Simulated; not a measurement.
# AsH3 (singlet): PBE, BLYP, r2SCAN, B97M-V, PBE0, B3LYP, wB97M-V, B2PLYP over vertical spin and charge gaps, def2-QZVPP

How well do these functionals follow the top wave-function level for AsH3 (singlet) over vertical spin and charge gaps?

Computed with an electronic-structure code, Gaussian basis. Level: def2-QZVPP, all electrons in the functionals, frozen cores in the correlation of double hybrids and RPA.

To be run: PBE, BLYP, r2SCAN, B97M-V, PBE0, B3LYP, wB97M-V, B2PLYP, at charge 0, singlet; charge 0, triplet; charge 1, doublet.

6 further runs of the same task are left out: 6 set aside as unsound or not needed.

## 1. The geometry

The geometry is a PBE0/def2-TZVP stationary point (not a proven minimum). No spin-orbit coupling is included. The filled d shell of As may be among the frozen orbitals whatever the setting's name suggests; the logs give the count.

4 atoms, charge 0, spin multiplicity 1.

Atoms are counted from 1 here; the program's logs count them from 0.

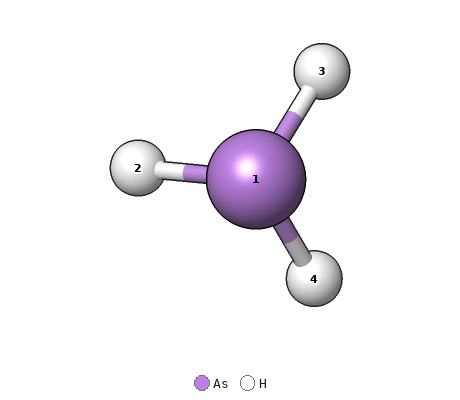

The geometry (arsenic purple, hydrogen white); atoms are numbered from 1 in the order of the file.

No dispersion term is added; B97M-V, wB97M-V hold VV10 nonlocal correlation. B3LYP takes the VWN-RPA correlation.

The geometry shown and the zero of energy belong to the point charge 0, singlet. The yardstick, RCCSD(T), and other wave-function levels (R restricted, U unrestricted, valence and pair active spaces) come from earlier runs.

## 2. PBE, charge 0, singlet

Contents of in.yaml:

```yaml
crystal:
  periodic: [false, false, false]
  atoms:
    - {symbol: As, position_ang: [0.000180, 0.000018, -0.032875]}
    - {symbol: H, position_ang: [1.259297, 0.013995, 0.821503]}
    - {symbol: H, position_ang: [-0.648855, 1.086822, 0.811601]}
    - {symbol: H, position_ang: [-0.623856, -1.102121, 0.810570]}
basis:
  gaussian: {orbitals: "def2-QZVPP.json"}
hamiltonian: {xc: {name: PBE}}
output: {orbitals: {seedname: orbitals}}
```

Started as:

```
dft run in.yaml --threads 1 --pin off --events-out ev --progress --plain --max-ram 2393MiB
```

What it wrote:

```text
Functional definition: PBE
  name "PBE"
  cite "Perdew, Burke & Ernzerhof, Phys. Rev. Lett. 77, 3865 (1996) doi:10.1103/PhysRevLett.77.3865"
  parent pbe
  parameter kappa = 0.804
  parameter beta = 0.06672455060314922
  exchange = pbe_x(kappa = kappa, mu = beta*pi^2/3)
  correlation = pbe_c(beta = beta)
685 factors; their error is unknown
mean field evaluation 1: about -60881.1454 eV, gradient 1.9e1 eV
mean field evaluation 2: about -60881.5292 eV, gradient 1.7e1 eV
mean field evaluation 4: about -60881.9066 eV, gradient 9.2e-1 eV
mean field evaluation 8: about -60881.9043 eV, gradient 1.1e-1 eV
mean field evaluation 16: about -60881.9043 eV, gradient 1.3e-5 eV
mean field -60881.90434727 eV, -2237.3687175253 hartree, gradient 1.3e-5 eV, S^2 0.000000; 0 other end points of the search recorded, 0 dependent functions left out
reference -60881.90438291 eV, -2237.3687188348 hartree; 18, 18 occupied and 161, 161 virtual orbitals, 685 factors
Total energy: -60881.90438291 eV, -2237.3687188348 hartree
```

Wall time 1.1 s (1 thread of Intel Xeon 6975P-C, shared host).

## 3. PBE, charge 0, triplet

in.yaml: that of step 2 with these lines changed.

```diff
@@ -9,2 +9,3 @@
   gaussian: {orbitals: "def2-QZVPP.json"}
+magnetization: {spin_polarized: true, initial_magnetization: 2}
 hamiltonian: {xc: {name: PBE}}
```

The command is unchanged.

What it wrote, shortened:

```text
Functional definition: PBE
  name "PBE"
  cite "Perdew, Burke & Ernzerhof, Phys. Rev. Lett. 77, 3865 (1996) doi:10.1103/PhysRevLett.77.3865"
  parent pbe
[...]
685 factors; their error is unknown
[...]
mean field -60876.08415785 eV, -2237.1548295090 hartree, gradient 1.6e-6 eV, S^2 2.004360; 13 other end points of the search recorded, 0 dependent functions left out
reference -60876.08419752 eV, -2237.1548309669 hartree; 19, 17 occupied and 160, 162 virtual orbitals, 685 factors
Total energy: -60876.08419752 eV, -2237.1548309669 hartree
```

It took 22 s on 1 thread of Intel Xeon 6975P-C, shared host; peak memory 0.39 GiB.

From the report: ⟨S²⟩ of the determinant 2.004 (pure triplet: 2.00).

From charge 0, singlet: +134.2 kcal/mol.

## 4. PBE, charge 1, doublet

in.yaml: that of step 3 with these lines changed.

```diff
@@ -9,3 +9,4 @@
   gaussian: {orbitals: "def2-QZVPP.json"}
-magnetization: {spin_polarized: true, initial_magnetization: 2}
+total_charge: 1
+magnetization: {spin_polarized: true, initial_magnetization: 1}
 hamiltonian: {xc: {name: PBE}}
```

Same command.

What it wrote:

```text
Functional definition: PBE
  name "PBE"
  cite "Perdew, Burke & Ernzerhof, Phys. Rev. Lett. 77, 3865 (1996) doi:10.1103/PhysRevLett.77.3865"
  parent pbe
  parameter kappa = 0.804
  parameter beta = 0.06672455060314922
  exchange = pbe_x(kappa = kappa, mu = beta*pi^2/3)
  correlation = pbe_c(beta = beta)
685 factors; their error is unknown
mean field evaluation 1: about -60869.9941 eV, gradient 1.9e1 eV
mean field evaluation 2: about -60870.2929 eV, gradient 1.9e1 eV
mean field evaluation 4: about -60871.5001 eV, gradient 1.5e0 eV
mean field evaluation 8: about -60871.5039 eV, gradient 5.8e-3 eV
mean field -60871.50394612 eV, -2236.9865098326 hartree, gradient 2.2e-5 eV, S^2 0.751790; 0 other end points of the search recorded, 0 dependent functions left out
reference -60871.50398317 eV, -2236.9865111943 hartree; 18, 17 occupied and 161, 162 virtual orbitals, 685 factors
Total energy: -60871.50398317 eV, -2236.9865111943 hartree
```

Run time: 1.7 s. Hardware: 1 thread of Intel Xeon 6975P-C, shared host.

From the report: ⟨S²⟩ of the determinant 0.752 (pure doublet: 0.75).

From charge 0, singlet: +239.8 kcal/mol.

## 5. BLYP, charge 0, singlet

in.yaml: that of step 4 with these lines changed.

```diff
@@ -9,5 +9,2 @@
   gaussian: {orbitals: "def2-QZVPP.json"}
-total_charge: 1
-magnetization: {spin_polarized: true, initial_magnetization: 1}
-hamiltonian: {xc: {name: PBE}}
-output: {orbitals: {seedname: orbitals}}
+hamiltonian: {xc: {name: BLYP}}
```

Same command.

What it wrote:

```text
Functional definition: BLYP
  name "BLYP"
  cite "Becke, Phys. Rev. A 38, 3098 (1988) doi:10.1103/PhysRevA.38.3098"
  cite "Lee, Yang & Parr, Phys. Rev. B 37, 785 (1988) doi:10.1103/PhysRevB.37.785"
  parameter beta = 0.0042
  parameter a = 0.04918
  parameter b = 0.132
  parameter c = 0.2533
  parameter d = 0.349
  exchange = b88_x(beta = beta)
  correlation = lyp_c(a = a, b = b, c = c, d = d)
685 factors; their error is unknown
mean field evaluation 1: about -60891.5578 eV, gradient 2.1e1 eV
mean field evaluation 2: about -60891.9837 eV, gradient 1.8e1 eV
mean field evaluation 4: about -60892.4533 eV, gradient 9.7e-1 eV
mean field evaluation 8: about -60892.4512 eV, gradient 8.5e-3 eV
mean field -60892.45118810 eV, -2237.7563067768 hartree, gradient 2.4e-5 eV, S^2 0.000000; 0 other end points of the search recorded, 0 dependent functions left out
reference -60892.45147149 eV, -2237.7563171911 hartree; 18, 18 occupied and 161, 161 virtual orbitals, 685 factors
Total energy: -60892.45147149 eV, -2237.7563171911 hartree
```

It took 1 s on 1 thread of Intel Xeon 6975P-C, shared host.

## 6. BLYP, charge 0, triplet

in.yaml: that of step 5 with these lines changed.

```diff
@@ -9,2 +9,3 @@
   gaussian: {orbitals: "def2-QZVPP.json"}
+magnetization: {spin_polarized: true, initial_magnetization: 2}
 hamiltonian: {xc: {name: BLYP}}
```

The command is unchanged.

What it wrote, shortened:

```text
Functional definition: BLYP
  name "BLYP"
  cite "Becke, Phys. Rev. A 38, 3098 (1988) doi:10.1103/PhysRevA.38.3098"
  cite "Lee, Yang & Parr, Phys. Rev. B 37, 785 (1988) doi:10.1103/PhysRevB.37.785"
[...]
685 factors; their error is unknown
[...]
mean field -60886.52862941 eV, -2237.5386567593 hartree, gradient 3.1e-6 eV, S^2 2.003408; 12 other end points of the search recorded, 0 dependent functions left out
reference -60886.52892474 eV, -2237.5386676124 hartree; 19, 17 occupied and 160, 162 virtual orbitals, 685 factors
Total energy: -60886.52892474 eV, -2237.5386676124 hartree
```

It took 23 s on 1 thread of Intel Xeon 6975P-C, shared host; peak memory 0.38 GiB.

From the report: ⟨S²⟩ of the determinant 2.003 (pure triplet: 2.00).

From charge 0, singlet: +136.6 kcal/mol.

## 7. BLYP, charge 1, doublet

in.yaml: that of step 6 with these lines changed.

```diff
@@ -9,3 +9,4 @@
   gaussian: {orbitals: "def2-QZVPP.json"}
-magnetization: {spin_polarized: true, initial_magnetization: 2}
+total_charge: 1
+magnetization: {spin_polarized: true, initial_magnetization: 1}
 hamiltonian: {xc: {name: BLYP}}
```

Same command.

What it wrote:

```text
Functional definition: BLYP
  name "BLYP"
  cite "Becke, Phys. Rev. A 38, 3098 (1988) doi:10.1103/PhysRevA.38.3098"
  cite "Lee, Yang & Parr, Phys. Rev. B 37, 785 (1988) doi:10.1103/PhysRevB.37.785"
  parameter beta = 0.0042
  parameter a = 0.04918
  parameter b = 0.132
  parameter c = 0.2533
  parameter d = 0.349
  exchange = b88_x(beta = beta)
  correlation = lyp_c(a = a, b = b, c = c, d = d)
685 factors; their error is unknown
mean field evaluation 1: about -60880.4333 eV, gradient 1.9e1 eV
mean field evaluation 2: about -60880.7215 eV, gradient 2.0e1 eV
mean field evaluation 4: about -60882.0770 eV, gradient 1.5e0 eV
mean field evaluation 8: about -60882.0811 eV, gradient 5.4e-3 eV
mean field -60882.08112894 eV, -2237.3752141318 hartree, gradient 3.2e-5 eV, S^2 0.751234; 0 other end points of the search recorded, 0 dependent functions left out
reference -60882.08139680 eV, -2237.3752239756 hartree; 18, 17 occupied and 161, 162 virtual orbitals, 685 factors
Total energy: -60882.08139680 eV, -2237.3752239756 hartree
```

Wall time 1.8 s (1 thread of Intel Xeon 6975P-C, shared host).

From the report: ⟨S²⟩ of the determinant 0.751 (pure doublet: 0.75).

From charge 0, singlet: +239.1 kcal/mol.

## 8. r2SCAN, charge 0, singlet

in.yaml: that of step 7 with these lines changed.

```diff
@@ -9,4 +9,2 @@
   gaussian: {orbitals: "def2-QZVPP.json"}
-total_charge: 1
-magnetization: {spin_polarized: true, initial_magnetization: 1}
-hamiltonian: {xc: {name: BLYP}}
+hamiltonian: {xc: {name: r2SCAN}}
```

Launched as before.

What it wrote:

```text
Functional definition: r2SCAN
  name "r2SCAN"
  cite "Furness, Kaplan, Ning, Perdew & Sun, J. Phys. Chem. Lett. 11, 8208 (2020) doi:10.1021/acs.jpclett.0c02405"
  cite "Furness, Kaplan, Ning, Perdew & Sun, J. Phys. Chem. Lett. 11, 9248 (2020) doi:10.1021/acs.jpclett.0c03077"
  parent r2scan
  parameter k0 = 0.174
  parameter k1 = 0.065
  parameter a1 = 4.9479
  exchange = r2scan_x(k0 = k0, k1 = k1, a1 = a1)
  correlation = r2scan_c
685 factors; their error is unknown
mean field evaluation 1: about -60890.4001 eV, gradient 1.5e1 eV
mean field evaluation 2: about -60890.7082 eV, gradient 1.1e1 eV
mean field evaluation 4: about -60890.8770 eV, gradient 4.4e-1 eV
mean field evaluation 8: about -60890.8740 eV, gradient 7.4e-3 eV
mean field -60890.87395463 eV, -2237.6983445160 hartree, gradient 2.0e-5 eV, S^2 0.000000; 0 other end points of the search recorded, 0 dependent functions left out
reference -60890.87396595 eV, -2237.6983449319 hartree; 18, 18 occupied and 161, 161 virtual orbitals, 685 factors
Total energy: -60890.87396595 eV, -2237.6983449319 hartree
```

Run time: 1.9 s. Hardware: 1 thread of Intel Xeon 6975P-C, shared host.

## 9. r2SCAN, charge 0, triplet

in.yaml: that of step 8 with these lines changed.

```diff
@@ -9,2 +9,3 @@
   gaussian: {orbitals: "def2-QZVPP.json"}
+magnetization: {spin_polarized: true, initial_magnetization: 2}
 hamiltonian: {xc: {name: r2SCAN}}
```

Same command.

What it wrote, shortened:

```text
Functional definition: r2SCAN
  name "r2SCAN"
  cite "Furness, Kaplan, Ning, Perdew & Sun, J. Phys. Chem. Lett. 11, 8208 (2020) doi:10.1021/acs.jpclett.0c02405"
  cite "Furness, Kaplan, Ning, Perdew & Sun, J. Phys. Chem. Lett. 11, 9248 (2020) doi:10.1021/acs.jpclett.0c03077"
  parent r2scan
[...]
685 factors; their error is unknown
[...]
mean field -60885.06607006 eV, -2237.4849086946 hartree, gradient 5.1e-6 eV, S^2 2.009006; 9 other end points of the search recorded, 0 dependent functions left out
reference -60885.06608485 eV, -2237.4849092381 hartree; 19, 17 occupied and 160, 162 virtual orbitals, 685 factors
Total energy: -60885.06608485 eV, -2237.4849092381 hartree
```

Run time: 31 s. Hardware: 1 thread of Intel Xeon 6975P-C, shared host; peak memory 0.37 GiB.

From the report: ⟨S²⟩ of the determinant 2.009 (pure triplet: 2.00).

From charge 0, singlet: +133.9 kcal/mol.

## 10. r2SCAN, charge 1, doublet

in.yaml: that of step 9 with these lines changed.

```diff
@@ -9,3 +9,4 @@
   gaussian: {orbitals: "def2-QZVPP.json"}
-magnetization: {spin_polarized: true, initial_magnetization: 2}
+total_charge: 1
+magnetization: {spin_polarized: true, initial_magnetization: 1}
 hamiltonian: {xc: {name: r2SCAN}}
```

The command is unchanged.

What it wrote:

```text
Functional definition: r2SCAN
  name "r2SCAN"
  cite "Furness, Kaplan, Ning, Perdew & Sun, J. Phys. Chem. Lett. 11, 8208 (2020) doi:10.1021/acs.jpclett.0c02405"
  cite "Furness, Kaplan, Ning, Perdew & Sun, J. Phys. Chem. Lett. 11, 9248 (2020) doi:10.1021/acs.jpclett.0c03077"
  parent r2scan
  parameter k0 = 0.174
  parameter k1 = 0.065
  parameter a1 = 4.9479
  exchange = r2scan_x(k0 = k0, k1 = k1, a1 = a1)
  correlation = r2scan_c
685 factors; their error is unknown
mean field evaluation 1: about -60879.2685 eV, gradient 1.7e1 eV
mean field evaluation 2: about -60879.7714 eV, gradient 1.6e1 eV
mean field evaluation 4: about -60880.4594 eV, gradient 6.5e-1 eV
mean field evaluation 8: about -60880.4583 eV, gradient 8.5e-3 eV
mean field -60880.45831379 eV, -2237.3155767749 hartree, gradient 6.1e-5 eV, S^2 0.753601; 0 other end points of the search recorded, 0 dependent functions left out
reference -60880.45832744 eV, -2237.3155772767 hartree; 18, 17 occupied and 161, 162 virtual orbitals, 685 factors
Total energy: -60880.45832744 eV, -2237.3155772767 hartree
```

It took 3.1 s on 1 thread of Intel Xeon 6975P-C, shared host.

From the report: ⟨S²⟩ of the determinant 0.754 (pure doublet: 0.75).

From charge 0, singlet: +240.2 kcal/mol.

## 11. B97M-V, charge 0, singlet

in.yaml: that of step 10 with these lines changed.

```diff
@@ -9,4 +9,2 @@
   gaussian: {orbitals: "def2-QZVPP.json"}
-total_charge: 1
-magnetization: {spin_polarized: true, initial_magnetization: 1}
-hamiltonian: {xc: {name: r2SCAN}}
+hamiltonian: {xc: {name: B97M-V}}
```

Launched as before.

What it wrote, shortened:

```text
Functional definition: B97M-V
  name "B97M-V"
  cite "Mardirossian & Head-Gordon, J. Chem. Phys. 142, 074111 (2015) doi:10.1063/1.4907719"
  cite "Becke, J. Chem. Phys. 107, 8554 (1997) doi:10.1063/1.475007"
  cite "Vydrov & Van Voorhis, J. Chem. Phys. 133, 244103 (2010) doi:10.1063/1.3521275"
  # Of w^i u^j: cxij and so on, Table III.
[...]
  gx(w, u) = cx00 + cx01*u + cx02*u^2 + (cx10 + cx11*u)*w
  gss(w, u) = css00 + css02*u^2 + css10*w + (css32*w^3 + css42*w^4)*u^2
  gos(w, u) = cos00 + cos01*u + cos03*u^3 + cos10*w + cos32*w^3*u^2
[...]
      + integral(e_c_pw_mod_opposite_spin*gos(b97_w_opposite, b97_u_opposite)) + vv10(b, c)
685 factors; their error is unknown
[...]
mean field -60879.97769307 eV, -2237.2979142893 hartree, gradient 3.9e-5 eV, S^2 0.000000; 0 other end points of the search recorded, 0 dependent functions left out
reference -60879.97774584 eV, -2237.2979162285 hartree; 18, 18 occupied and 161, 161 virtual orbitals, 685 factors
Total energy: -60879.97774584 eV, -2237.2979162285 hartree
```

It took 3.7 s on 1 thread of Intel Xeon 6975P-C, shared host.

## 12. B97M-V, charge 0, triplet

in.yaml: that of step 11 with these lines changed.

```diff
@@ -9,2 +9,3 @@
   gaussian: {orbitals: "def2-QZVPP.json"}
+magnetization: {spin_polarized: true, initial_magnetization: 2}
 hamiltonian: {xc: {name: B97M-V}}
```

Launched as before.

What it wrote, shortened:

```text
Functional definition: B97M-V
  name "B97M-V"
  cite "Mardirossian & Head-Gordon, J. Chem. Phys. 142, 074111 (2015) doi:10.1063/1.4907719"
  cite "Becke, J. Chem. Phys. 107, 8554 (1997) doi:10.1063/1.475007"
  cite "Vydrov & Van Voorhis, J. Chem. Phys. 133, 244103 (2010) doi:10.1063/1.3521275"
  # Of w^i u^j: cxij and so on, Table III.
[...]
  gx(w, u) = cx00 + cx01*u + cx02*u^2 + (cx10 + cx11*u)*w
  gss(w, u) = css00 + css02*u^2 + css10*w + (css32*w^3 + css42*w^4)*u^2
  gos(w, u) = cos00 + cos01*u + cos03*u^3 + cos10*w + cos32*w^3*u^2
[...]
      + integral(e_c_pw_mod_opposite_spin*gos(b97_w_opposite, b97_u_opposite)) + vv10(b, c)
685 factors; their error is unknown
[...]
mean field -60874.07824027 eV, -2237.0811133976 hartree, gradient 2.8e-6 eV, S^2 2.005255; 8 other end points of the search recorded, 0 dependent functions left out
reference -60874.07829579 eV, -2237.0811154382 hartree; 19, 17 occupied and 160, 162 virtual orbitals, 685 factors
Total energy: -60874.07829579 eV, -2237.0811154382 hartree
```

Wall time 55 s (1 thread of Intel Xeon 6975P-C, shared host); peak memory 0.47 GiB.

From the report: ⟨S²⟩ of the determinant 2.005 (pure triplet: 2.00).

From charge 0, singlet: +136.0 kcal/mol.

## 13. B97M-V, charge 1, doublet

in.yaml: that of step 12 with these lines changed.

```diff
@@ -9,3 +9,4 @@
   gaussian: {orbitals: "def2-QZVPP.json"}
-magnetization: {spin_polarized: true, initial_magnetization: 2}
+total_charge: 1
+magnetization: {spin_polarized: true, initial_magnetization: 1}
 hamiltonian: {xc: {name: B97M-V}}
```

The command is unchanged.

What it wrote, shortened:

```text
Functional definition: B97M-V
  name "B97M-V"
  cite "Mardirossian & Head-Gordon, J. Chem. Phys. 142, 074111 (2015) doi:10.1063/1.4907719"
  cite "Becke, J. Chem. Phys. 107, 8554 (1997) doi:10.1063/1.475007"
  cite "Vydrov & Van Voorhis, J. Chem. Phys. 133, 244103 (2010) doi:10.1063/1.3521275"
  # Of w^i u^j: cxij and so on, Table III.
[...]
  gx(w, u) = cx00 + cx01*u + cx02*u^2 + (cx10 + cx11*u)*w
  gss(w, u) = css00 + css02*u^2 + css10*w + (css32*w^3 + css42*w^4)*u^2
  gos(w, u) = cos00 + cos01*u + cos03*u^3 + cos10*w + cos32*w^3*u^2
[...]
      + integral(e_c_pw_mod_opposite_spin*gos(b97_w_opposite, b97_u_opposite)) + vv10(b, c)
685 factors; their error is unknown
[...]
mean field -60869.49166477 eV, -2236.9125598570 hartree, gradient 2.7e-5 eV, S^2 0.752067; 0 other end points of the search recorded, 0 dependent functions left out
reference -60869.49171910 eV, -2236.9125618536 hartree; 18, 17 occupied and 161, 162 virtual orbitals, 685 factors
Total energy: -60869.49171910 eV, -2236.9125618536 hartree
```

Wall time 6.5 s (1 thread of Intel Xeon 6975P-C, shared host); peak memory 0.27 GiB.

From the report: ⟨S²⟩ of the determinant 0.752 (pure doublet: 0.75).

From charge 0, singlet: +241.8 kcal/mol.

## 14. PBE0, charge 0, singlet

in.yaml: that of step 13 with these lines changed.

```diff
@@ -9,4 +9,3 @@
   gaussian: {orbitals: "def2-QZVPP.json"}
-total_charge: 1
-magnetization: {spin_polarized: true, initial_magnetization: 1}
-hamiltonian: {xc: {name: B97M-V}}
+hamiltonian: {xc: {name: PBE0}}
+output: {orbitals: {seedname: orbitals}}
```

Same command.

What it wrote:

```text
Functional definition: PBE0
  name "PBE0"
  cite "Adamo & Barone, J. Chem. Phys. 110, 6158 (1999) doi:10.1063/1.478522"
  cite "Perdew, Burke & Ernzerhof, Phys. Rev. Lett. 77, 3865 (1996) doi:10.1103/PhysRevLett.77.3865"
  parent pbe
  parameter a = 0.25
  parameter kappa = 0.804
  parameter beta = 0.06672455060314922
  exchange = (1 - a)*pbe_x(kappa = kappa, mu = beta*pi^2/3) + a*exact_x
  correlation = pbe_c(beta = beta)
754 factors; their error is unknown
mean field evaluation 1: about -60883.2860 eV, gradient 1.2e1 eV
mean field evaluation 2: about -60883.4833 eV, gradient 7.2e0 eV
mean field evaluation 4: about -60883.5487 eV, gradient 3.2e-1 eV
mean field evaluation 8: about -60883.6877 eV, gradient 1.7e-1 eV
mean field evaluation 16: about -60883.6877 eV, gradient 2.1e-5 eV
mean field -60883.68768491 eV, -2237.4342539747 hartree, gradient 2.1e-5 eV, S^2 0.000000; 0 other end points of the search recorded, 0 dependent functions left out
reference -60883.68771128 eV, -2237.4342549438 hartree; 18, 18 occupied and 161, 161 virtual orbitals, 754 factors
Total energy: -60883.68771128 eV, -2237.4342549438 hartree
```

It took 1.6 s on 1 thread of Intel Xeon 6975P-C, shared host; peak memory 0.29 GiB.

## 15. PBE0, charge 0, triplet

in.yaml: that of step 14 with these lines changed.

```diff
@@ -9,2 +9,3 @@
   gaussian: {orbitals: "def2-QZVPP.json"}
+magnetization: {spin_polarized: true, initial_magnetization: 2}
 hamiltonian: {xc: {name: PBE0}}
```

The command is unchanged.

What it wrote, shortened:

```text
Functional definition: PBE0
  name "PBE0"
  cite "Adamo & Barone, J. Chem. Phys. 110, 6158 (1999) doi:10.1063/1.478522"
  cite "Perdew, Burke & Ernzerhof, Phys. Rev. Lett. 77, 3865 (1996) doi:10.1103/PhysRevLett.77.3865"
  parent pbe
[...]
754 factors; their error is unknown
[...]
mean field -60877.86108105 eV, -2237.2201302323 hartree, gradient 2.6e-6 eV, S^2 2.006516; 6 other end points of the search recorded, 0 dependent functions left out
reference -60877.86111071 eV, -2237.2201313221 hartree; 19, 17 occupied and 160, 162 virtual orbitals, 754 factors
Total energy: -60877.86111071 eV, -2237.2201313221 hartree
```

Run time: 20 s. Hardware: 1 thread of Intel Xeon 6975P-C, shared host; peak memory 0.5 GiB.

From the report: ⟨S²⟩ of the determinant 2.007 (pure triplet: 2.00).

From charge 0, singlet: +134.4 kcal/mol.

## 16. PBE0, charge 1, doublet

in.yaml: that of step 15 with these lines changed.

```diff
@@ -9,3 +9,4 @@
   gaussian: {orbitals: "def2-QZVPP.json"}
-magnetization: {spin_polarized: true, initial_magnetization: 2}
+total_charge: 1
+magnetization: {spin_polarized: true, initial_magnetization: 1}
 hamiltonian: {xc: {name: PBE0}}
```

Same command.

What it wrote:

```text
Functional definition: PBE0
  name "PBE0"
  cite "Adamo & Barone, J. Chem. Phys. 110, 6158 (1999) doi:10.1063/1.478522"
  cite "Perdew, Burke & Ernzerhof, Phys. Rev. Lett. 77, 3865 (1996) doi:10.1103/PhysRevLett.77.3865"
  parent pbe
  parameter a = 0.25
  parameter kappa = 0.804
  parameter beta = 0.06672455060314922
  exchange = (1 - a)*pbe_x(kappa = kappa, mu = beta*pi^2/3) + a*exact_x
  correlation = pbe_c(beta = beta)
754 factors; their error is unknown
mean field evaluation 1: about -60872.2816 eV, gradient 1.5e1 eV
mean field evaluation 2: about -60872.8066 eV, gradient 1.2e1 eV
mean field evaluation 4: about -60873.1514 eV, gradient 2.6e-1 eV
mean field evaluation 8: about -60873.2906 eV, gradient 3.8e-2 eV
mean field -60873.29061284 eV, -2237.0521686235 hartree, gradient 6.8e-5 eV, S^2 0.752309; 0 other end points of the search recorded, 0 dependent functions left out
reference -60873.29064019 eV, -2237.0521696286 hartree; 18, 17 occupied and 161, 162 virtual orbitals, 754 factors
Total energy: -60873.29064019 eV, -2237.0521696286 hartree
```

Run time: 2.6 s. Hardware: 1 thread of Intel Xeon 6975P-C, shared host; peak memory 0.33 GiB.

From the report: ⟨S²⟩ of the determinant 0.752 (pure doublet: 0.75).

From charge 0, singlet: +239.8 kcal/mol.

[end of part 1 of 2]
